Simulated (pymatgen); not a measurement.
# X-ray and neutron powder patterns of BiClO

BiClO, tetragonal, space group P4/nmm (No. 129); a = 3.886 Å and c = 7.349 Å. The two patterns below are simulations from the same structure, for Cu Kα radiation (1.5418 Å) and neutrons of 1.494 Å (without magnetic scattering). The axis d doesn’t depend on the wavelength, so lines of the same planes stand at the same place.

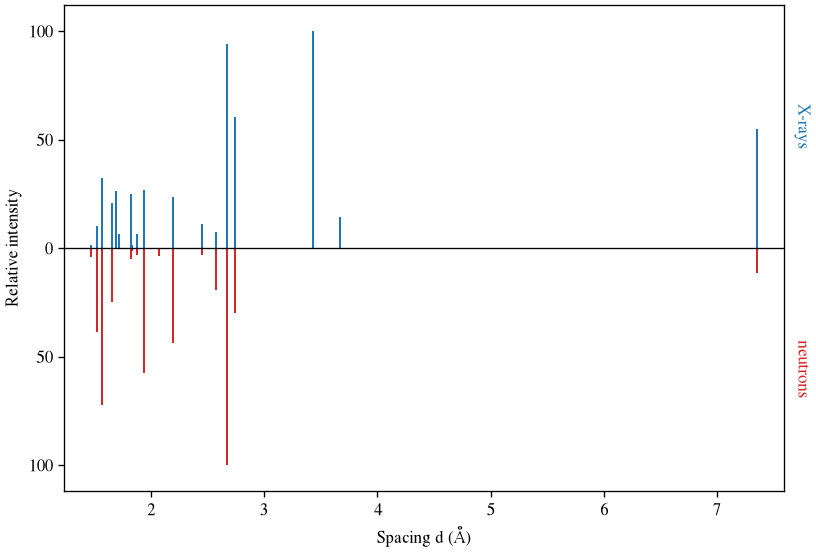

In the range that both cover, (101) (d = 3.435 Å) is the strongest line with X-rays and (102) (d = 2.670 Å) with neutrons. (212) goes from 32 % with X-rays to 72 % with neutrons. (001) goes from 55 % with X-rays to 12 % with neutrons. X-rays scatter from electrons, so Bi with 83 of them outweighs O with 8, and the atoms' scattering falls off towards small d. Neutrons scatter from nuclei, without such a fall-off, and with scattering lengths that have nothing to do with the number of electrons: 8.5 fm for Bi, 9.6 fm for Cl and 5.8 fm for O. The X-ray pattern was computed with B factors of 1.0 to 2.0 Å², the neutron pattern with B factors of 0.3 to 0.4 Å². Both patterns are scaled to their strongest line in the range shown; lines under about 1 % are missing.

Run times and hardware (pymatgen, BiClO), all on 1 thread of Arm Neoverse V2, shared host:

| run | wall time |
| --- | --- |
| X-ray powder pattern | 1.2 s |
| neutron powder pattern | 1.2 s |
